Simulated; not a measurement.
Ti₂Al₆CO (slab)

Input

```
crystal:
  lattice:
    - [5.0969736982, 0.0, 0.0]
    - [2.1961599276, 4.5995676375, 0.0]
    - [0.0, 0.0, 22.1361793001]
  atoms:
    - { symbol: Al, position: [0.5, 0.0, 0.1806996567] }
    - { symbol: Al, position: [0.0, 0.5, 0.1806996567] }
    - { symbol: Ti, position: [0.5, 0.5, 0.2421138092] }
    - { symbol: Al, position: [0.0, 0.0, 0.2421138092] }
    - { symbol: Al, position: [0.0, 0.5, 0.3076271391] }
    - { symbol: Al, position: [0.5, 0.0, 0.3076271391] }
    - { symbol: Ti, position: [0.0, 0.0, 0.3646643612] }
    - { symbol: Al, position: [0.5, 0.5, 0.3675512016] }
    - { symbol: C, position: [0.0, 0.0, 0.4579010299] }
    - { symbol: O, position: [0.0, 0.0, 0.5103039304] }
basis:
  ecutwfc: 420
kpoints:
  mp_grid: { grid: [6, 6, 1] }
hamiltonian:
  xc: pbe
  pseudopotentials: { kind: paw, paw: { folder: soft_1 } }
scf:
  occupations: { method: gaussian, width: 0.1 }
output:
  forces: true
  eigenvalues: true
  write_density: true
  write_potential: true
  elf: true
  volumetric_format: npy
efield:
  axis: 3
  dipole_correction: true
  ramp_width: 0.04
```

Launched as:

```sh
dft run input.yaml --threads 1 --pin off --max-ram 3072MiB --backend cpu --events-out ev --progress --plain --runs-dir out
```

A point of a scan over the structure, not its minimum; not relaxed (largest force 1.2 eV/Å); computed without spin polarisation; PAW files of the earlier set (soft_1).

The calculation used an electronic-structure code, DFT PBE, scalar-relativistic, plane waves, PAW.

**What can the converged valence pseudo-density and electron localisation function tell about the bonding?**

C–O (1.16 Å): ρ at the midpoint is about 3.8 e/Å³; the ELF peaks at about 0.85 between the atoms.
Ti–C (2.06 Å): the density is about 0.62 e/Å³ at the midpoint; the ELF peaks at about 0.95 in the valence shell of C, 0.6 Å from its nucleus, and is about 0.25 at the midpoint.
Ti–Al (2.71 Å): ρ at the midpoint is about 0.21 e/Å³; the ELF is about 0.30 at the midpoint.
Al–Al (2.81 Å): ρ is about 0.21 e/Å³ halfway; the ELF peaks at about 0.65 between the atoms.

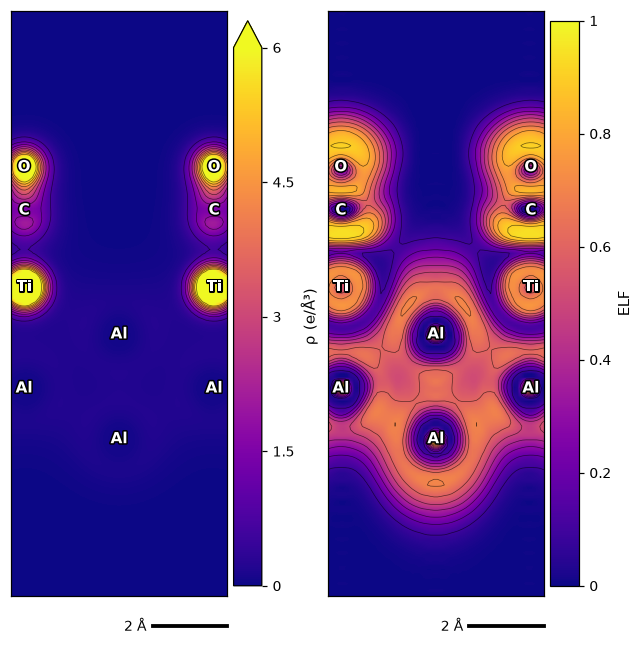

Computed valence pseudo-density and electron localisation function on the (010) plane of the calculation cell, a cut from vacuum to vacuum, in this order. 

The density is the valence pseudo-density of a PAW calculation; it isn't the true density close to the nuclei.

Timing: the PBE single point behind this (10 atoms in its input) took 28 s (wall time) on one thread of Arm Neoverse V2, with a peak memory of 0.64 GiB. The host was shared, so the time is rough. The program was a development build.
